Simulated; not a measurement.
# Counting the atoms in a cell of SrPd₃O₄

SrPd₃O₄ (space group Pm3̄n, No. 223); a = 5.803 Å. This is the relaxed structure, by PBEsol.

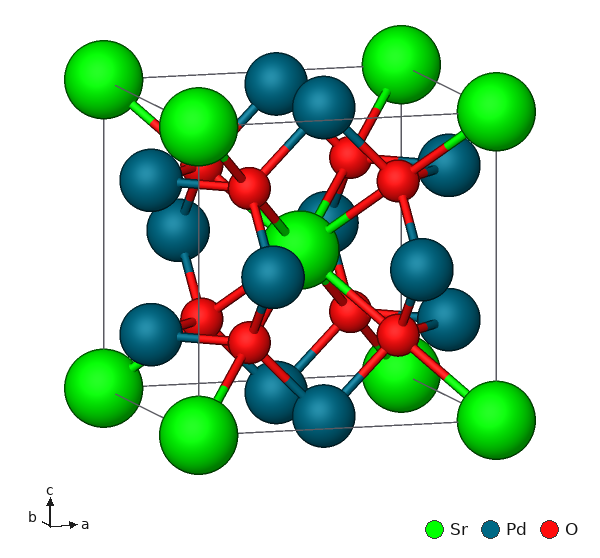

The picture shows more atoms than one cell owns: a corner is shared by eight cells, an edge by four and a face by two. That gives:

| element | place | drawn | share of each | atoms |
| --- | --- | --- | --- | --- |
| Sr | at a corner | 8 | 1/8 | 1 |
| Sr | inside | 1 | 1 | 1 |
| Pd | on a face | 12 | 1/2 | 6 |
| O | inside | 8 | 1 | 8 |

So the cell holds 2 Sr, 6 Pd and 8 O, which is two formula units of SrPd₃O₄.

Its volume is 195.44 Å³ and the atoms in it weigh 941.75 u, so the density is 941.75 × 1.6605 / 195.44 = 8.00 g/cm³.

Run time: 27 s on 2 threads of Arm Neoverse V2, shared host (cell relaxation, PBEsol, SrPd3O4, 16 atoms, k-mesh 5×5×5, cutoff 420 eV).
